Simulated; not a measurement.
# CH6GeO4: one molecule under many settings

Aim: run CH6GeO4 under a spread of inputs, and see what each costs and gives.

The runs use an electronic-structure code, Gaussian basis; the settings change from run to run.

### 1 The relaxed structure

The geometry comes from an earlier relaxation with PBE0-D4 in a triple-zeta def2 set; it is a stationary point, not always the lowest conformer.

SMILES `C[O][Ge]([OH])([OH])[OH]`, 12 atoms, charge 0, spin multiplicity 1.

Atoms are counted from 1 here; the program's logs count them from 0.

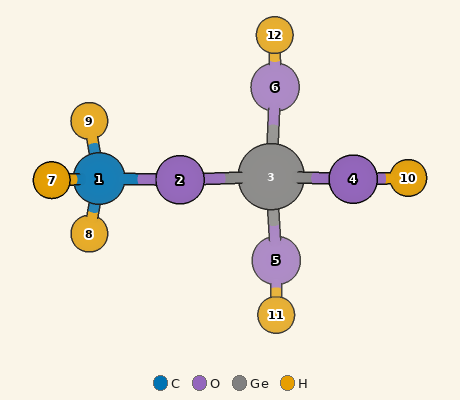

The structure; carbon blue, oxygen purple, germanium grey, hydrogen amber; atoms are numbered from 1 in the order of the file.

### 2 RPBE/def2-mTZVP

This run has charge +1, multiplicity 2, restricted open-shell orbitals, coordinates scaled by 1.05, D3(BJ) dispersion, relativity set to none, high accuracy.

The input, in.yaml:

```yaml
crystal:
  periodic: [false, false, false]
  atoms:
    - {symbol: C, position_ang: [-0.674590, -1.408757, 1.311886]}
    - {symbol: O, position_ang: [0.546760, -0.816222, 0.708601]}
    - {symbol: Ge, position_ang: [0.375577, 0.546149, -0.516312]}
    - {symbol: O, position_ang: [2.131795, 0.916927, -0.940824]}
    - {symbol: O, position_ang: [-0.646635, 0.081579, -1.979796]}
    - {symbol: O, position_ang: [-0.539032, 2.004683, 0.146015]}
    - {symbol: H, position_ang: [-0.335935, -2.221103, 2.045768]}
    - {symbol: H, position_ang: [-1.353640, -1.891770, 0.519085]}
    - {symbol: H, position_ang: [-1.290756, -0.627759, 1.889263]}
    - {symbol: H, position_ang: [2.205253, 1.658571, -1.620519]}
    - {symbol: H, position_ang: [-0.257672, -0.704505, -2.477707]}
    - {symbol: H, position_ang: [-0.080169, 2.404456, 0.950242]}
basis:
  gaussian: {orbitals: def2-mTZVP}
total_charge: 1
magnetization: {spin_polarized: false, initial_magnetization: 1}
hamiltonian: {xc: {name: RPBE}, dispersion: d3bj, pseudopotentials: {relativity: none}}
accuracy: high
```

The run is started by

```sh
$ dft run in.yaml --threads 4 --pin off --events-out ev --progress --plain --max-ram 11315MiB
```

The log of the run:

```text
Functional definition: RPBE
  name "RPBE"
  cite "Hammer, Hansen & Nørskov, Phys. Rev. B 59, 7413 (1999) doi:10.1103/PhysRevB.59.7413"
  cite "Perdew, Burke & Ernzerhof, Phys. Rev. Lett. 77, 3865 (1996) doi:10.1103/PhysRevLett.77.3865"
  parameter kappa = 0.804
  parameter beta = 0.06672455060314922
  exchange = rpbe_x(kappa = kappa, mu = beta*pi^2/3)
  correlation = pbe_c(beta = beta)
3364 factors; integrals over basis functions are off by at most 1.4e-8 eV
mean field evaluation 1: about -65802.3031 eV, gradient 1.4e2 eV
mean field evaluation 2: about -65802.2904 eV, gradient 1.4e2 eV
mean field evaluation 4: about -65805.9644 eV, gradient 1.0e2 eV
mean field evaluation 8: about -65831.7787 eV, gradient 2.4e1 eV
mean field evaluation 16: about -65833.3342 eV, gradient 1.2e1 eV
mean field evaluation 32: about -65831.4775 eV, gradient 1.7e1 eV
mean field evaluation 64: about -65833.5617 eV, gradient 8.9e-3 eV
mean field evaluation 96: about -65776.7939 eV, gradient 1.1e2 eV
mean field -65833.76083502 eV, -2419.3460869611 hartree, gradient 4.8e-8 eV, S^2 0.750000; 8 other end points of the search recorded, 0 dependent functions left out
reference -65833.76083922 eV, -2419.3460871157 hartree; 38, 37 occupied and 131, 132 virtual orbitals, 3364 factors
Total energy: -65834.90636536 eV, -2419.3881844248 hartree
```

It took 11 s on 4 threads of AMD EPYC 9R45, shared host; peak memory 0.92 GiB.

### 3 LC-wPBE/def2-SVP

Set apart from the defaults: atoms shaken by 0.15 Å.

The input, in.yaml:

```yaml
crystal:
  periodic: [false, false, false]
  atoms:
    - {symbol: C, position_ang: [-0.566542, -1.606260, 1.199740]}
    - {symbol: O, position_ang: [0.381496, -0.753195, 0.600468]}
    - {symbol: Ge, position_ang: [0.322213, 0.442340, -0.503611]}
    - {symbol: O, position_ang: [1.898587, 0.994096, -0.847408]}
    - {symbol: O, position_ang: [-0.813217, 0.240411, -1.881328]}
    - {symbol: O, position_ang: [-0.650143, 1.872895, -0.052145]}
    - {symbol: H, position_ang: [0.057542, -2.098427, 2.292616]}
    - {symbol: H, position_ang: [-1.436478, -1.939037, 0.626657]}
    - {symbol: H, position_ang: [-1.269191, -0.645314, 1.863756]}
    - {symbol: H, position_ang: [2.115499, 1.566515, -1.861050]}
    - {symbol: H, position_ang: [-0.278347, -0.482851, -2.518455]}
    - {symbol: H, position_ang: [-0.105072, 2.150239, 1.194049]}
basis:
  gaussian: {orbitals: def2-SVP}
hamiltonian: {xc: {name: LC-wPBE}}
output: {forces: true}
```

The command is unchanged.

The log of the run, cut to the lines that bear on the results:

```text
Functional definition: LC-wPBE
  name "LC-wPBE"
  cite "Vydrov & Scuseria, J. Chem. Phys. 125, 234109 (2006) doi:10.1063/1.2409292"
  cite "Heyd & Scuseria, J. Chem. Phys. 120, 7274 (2004) doi:10.1063/1.1668634"
  cite "Ernzerhof & Perdew, J. Chem. Phys. 109, 3313 (1998) doi:10.1063/1.476928"
  cite "Perdew, Burke & Ernzerhof, Phys. Rev. Lett. 77, 3865 (1996) doi:10.1103/PhysRevLett.77.3865"
  parent pbe
[...]
1429 factors; their error is unknown
374 factors; integrals over basis functions are off by at most 2.8e-5 eV
[...]
mean field -65810.31853289 eV, -2418.4845982478 hartree, gradient 3.9e-5 eV, S^2 0.000000; 0 other end points of the search recorded, 0 dependent functions left out
[...]
reference -65810.31853290 eV, -2418.4845982480 hartree; 38, 38 occupied and 94, 94 virtual orbitals, 1429 factors
Total energy: -65810.31853290 eV, -2418.4845982480 hartree
[...]
Atom 2 at     0.322213     0.442340    -0.503611 Å, force    -3.371030     4.526465    -3.285559 eV/Å
Atom 3 at     1.898587     0.994096    -0.847408 Å, force     2.920121     2.562463    -5.213669 eV/Å
Atom 4 at    -0.813217     0.240411    -1.881328 Å, force     3.555861    -4.035410    -2.567185 eV/Å
Atom 5 at    -0.650143     1.872895    -0.052145 Å, force     2.955903     1.034973     6.700006 eV/Å
Atom 6 at     0.057542    -2.098427     2.292616 Å, force    -2.445041     0.626419    -4.232263 eV/Å
Atom 7 at    -1.436478    -1.939037     0.626657 Å, force     0.713907    -1.260303    -0.477281 eV/Å
Atom 8 at    -1.269191    -0.645314     1.863756 Å, force     1.610086    -3.166017    -1.452611 eV/Å
Atom 9 at     2.115499     1.566515    -1.861050 Å, force    -1.529415    -2.929794     5.199770 eV/Å
Atom 10 at    -0.278347    -0.482851    -2.518455 Å, force    -2.552071     2.887977     2.272235 eV/Å
Atom 11 at    -0.105072     2.150239     1.194049 Å, force    -2.570462    -1.114669    -5.711089 eV/Å
Dipole moment:     0.352691    -0.374858    -0.013638 e Å
```

Run time: 0.8 s. Hardware: 4 threads of AMD EPYC 9R45, shared host; peak memory 0.26 GiB.

Largest force 8.640 eV/Å, dipole 2.47 D.

### 4 BHLYP/aug-pcseg-2

Options: atoms shaken by 0.03 Å, finite nuclei, a point charge of 0.50 e beside it, D4 dispersion.

The input, in.yaml:

```yaml
crystal:
  periodic: [false, false, false]
  atoms:
    - {symbol: C, position_ang: [-0.629479, -1.377042, 1.284375]}
    - {symbol: O, position_ang: [0.589359, -0.768965, 0.687347]}
    - {symbol: Ge, position_ang: [0.367412, 0.542881, -0.432694]}
    - {symbol: O, position_ang: [2.104469, 0.869013, -0.901181]}
    - {symbol: O, position_ang: [-0.651749, 0.074937, -1.878913]}
    - {symbol: O, position_ang: [-0.534307, 1.906087, 0.119933]}
    - {symbol: H, position_ang: [-0.310097, -2.118675, 1.946128]}
    - {symbol: H, position_ang: [-1.247875, -1.785141, 0.489841]}
    - {symbol: H, position_ang: [-1.190357, -0.581913, 1.746596]}
    - {symbol: H, position_ang: [2.093762, 1.576102, -1.523723]}
    - {symbol: H, position_ang: [-0.259123, -0.679831, -2.338381]}
    - {symbol: H, position_ang: [-0.101829, 2.308597, 0.842536]}
basis:
  gaussian: {orbitals: aug-pcseg-2, nuclear_model: gaussian, point_charges: [{charge: 0.50, position_ang: [5.652, 0.426, 0.194]}]}
hamiltonian: {xc: {name: BHLYP}, dispersion: d4}
output: {forces: true}
```

Launched as before.

The log of the run, cut to the lines that bear on the results:

```text
Functional definition: BHLYP
  name "BHLYP"
  cite "Becke, J. Chem. Phys. 98, 1372 (1993) doi:10.1063/1.464304"
  cite "Becke, Phys. Rev. A 38, 3098 (1988) doi:10.1103/PhysRevA.38.3098"
  cite "Lee, Yang & Parr, Phys. Rev. B 37, 785 (1988) doi:10.1103/PhysRevB.37.785"
[...]
1958 factors; their error is unknown
[...]
mean field -65843.19979028 eV, -2419.6929621689 hartree, gradient 7.0e-5 eV, S^2 0.000000; 0 other end points of the search recorded, 0 dependent functions left out
[...]
reference -65843.20001575 eV, -2419.6929704548 hartree; 38, 38 occupied and 389, 389 virtual orbitals, 1958 factors
Total energy: -65843.50096272 eV, -2419.7040300520 hartree
Atom 0 at    -0.629479    -1.377042     1.284375 Å, force     0.713660     1.890511    -2.112853 eV/Å
Atom 1 at     0.589359    -0.768965     0.687347 Å, force    -1.320664    -0.510262     0.601882 eV/Å
Atom 2 at     0.367412     0.542881    -0.432694 Å, force     0.418660    -1.271732    -2.357470 eV/Å
Atom 3 at     2.104469     0.869013    -0.901181 Å, force    -1.739125    -0.341264     0.765356 eV/Å
Atom 4 at    -0.651749     0.074937    -1.878913 Å, force     1.695864    -0.227804     1.204393 eV/Å
Atom 5 at    -0.534307     1.906087     0.119933 Å, force    -0.094753    -0.210993    -0.372783 eV/Å
Atom 6 at    -0.310097    -2.118675     1.946128 Å, force     0.347599    -0.794563     0.879339 eV/Å
Atom 7 at    -1.247875    -1.785141     0.489841 Å, force     0.180063    -0.158148     0.168480 eV/Å
Atom 8 at    -1.190357    -0.581913     1.746596 Å, force    -0.092380    -0.163040     0.460888 eV/Å
Atom 9 at     2.093762     1.576102    -1.523723 Å, force     0.225077     0.407095    -0.438117 eV/Å
Atom 10 at    -0.259123    -0.679831    -2.338381 Å, force    -0.419614     0.657046     0.339148 eV/Å
Atom 11 at    -0.101829     2.308597     0.842536 Å, force     0.201972     0.737662     0.884776 eV/Å
Dipole moment:    -0.223663    -0.040053     0.206536 e Å
```

It took 6.5 s on 4 threads of AMD EPYC 9R45, shared host; peak memory 2.4 GiB.

Largest force 2.924 eV/Å, dipole 1.47 D.

### 5 rPW86-PBE/aug-cc-pVDZ

This run has high accuracy, the search for lower states set to off.

The input, in.yaml:

```yaml
crystal:
  periodic: [false, false, false]
  atoms:
    - {symbol: C, position_ang: [-0.642467, -1.341673, 1.249415]}
    - {symbol: O, position_ang: [0.520724, -0.777355, 0.674858]}
    - {symbol: Ge, position_ang: [0.357692, 0.520142, -0.491726]}
    - {symbol: O, position_ang: [2.030281, 0.873264, -0.896023]}
    - {symbol: O, position_ang: [-0.615843, 0.077694, -1.885520]}
    - {symbol: O, position_ang: [-0.513364, 1.909222, 0.139062]}
    - {symbol: H, position_ang: [-0.319938, -2.115336, 1.948350]}
    - {symbol: H, position_ang: [-1.289181, -1.801686, 0.494366]}
    - {symbol: H, position_ang: [-1.229291, -0.597866, 1.799298]}
    - {symbol: H, position_ang: [2.100240, 1.579592, -1.543351]}
    - {symbol: H, position_ang: [-0.245402, -0.670957, -2.359721]}
    - {symbol: H, position_ang: [-0.076352, 2.289958, 0.904992]}
basis:
  gaussian: {orbitals: aug-cc-pVDZ}
hamiltonian: {xc: {name: rPW86-PBE}}
accuracy: high
scf: {lower_state_search: off}
output: {forces: true}
```

Launched as before.

The log of the run, cut to the lines that bear on the results:

```text
Functional definition: rPW86-PBE
  name "rPW86-PBE"
  cite "Murray, Lee & Langreth, J. Chem. Theory Comput. 5, 2754 (2009) doi:10.1021/ct900365q"
  cite "Perdew, Burke & Ernzerhof, Phys. Rev. Lett. 77, 3865 (1996) doi:10.1103/PhysRevLett.77.3865"
  parent pbe
[...]
4115 factors; integrals over basis functions are off by at most 4.4e-9 eV
[...]
mean field -65883.22024560 eV, -2421.1636867750 hartree, gradient 1.3e-8 eV, S^2 0.000000; 0 other end points of the search recorded, 0 dependent functions left out
[...]
reference -65883.22027405 eV, -2421.1636878206 hartree; 38, 38 occupied and 167, 167 virtual orbitals, 4115 factors
Total energy: -65883.22027405 eV, -2421.1636878206 hartree
Atom 0 at    -0.642467    -1.341673     1.249415 Å, force    -0.475396    -0.202454     0.209283 eV/Å
Atom 1 at     0.520724    -0.777355     0.674858 Å, force     1.026570    -0.691877     0.572082 eV/Å
[...]
Atom 4 at    -0.615843     0.077694    -1.885520 Å, force    -1.110578     0.186325    -0.831058 eV/Å
Atom 5 at    -0.513364     1.909222     0.139062 Å, force    -1.072534     0.898021    -0.038961 eV/Å
Atom 6 at    -0.319938    -2.115336     1.948350 Å, force     0.116970    -0.274203     0.247219 eV/Å
Atom 7 at    -1.289181    -1.801686     0.494366 Å, force    -0.245851    -0.184466    -0.254403 eV/Å
Atom 8 at    -1.229291    -0.597866     1.799298 Å, force    -0.223793     0.248482     0.216220 eV/Å
Atom 9 at     2.100240     1.579592    -1.543351 Å, force     0.066931     0.458904    -0.421906 eV/Å
Atom 10 at    -0.245402    -0.670957    -2.359721 Å, force     0.229997    -0.486055    -0.323148 eV/Å
Atom 11 at    -0.076352     2.289958     0.904992 Å, force     0.273933     0.262932     0.498891 eV/Å
Dipole moment:     0.029971    -0.028224     0.023662 e Å
Checks for a lower state left out: stability, starts, cluster_reference, orbital_swaps, neighbouring_geometries, increment
```

Wall time 7.5 s (4 threads of AMD EPYC 9R45, shared host); peak memory 1.1 GiB.

Largest force 1.400 eV/Å, dipole 0.23 D.

(Continued in part 2 of 2.)
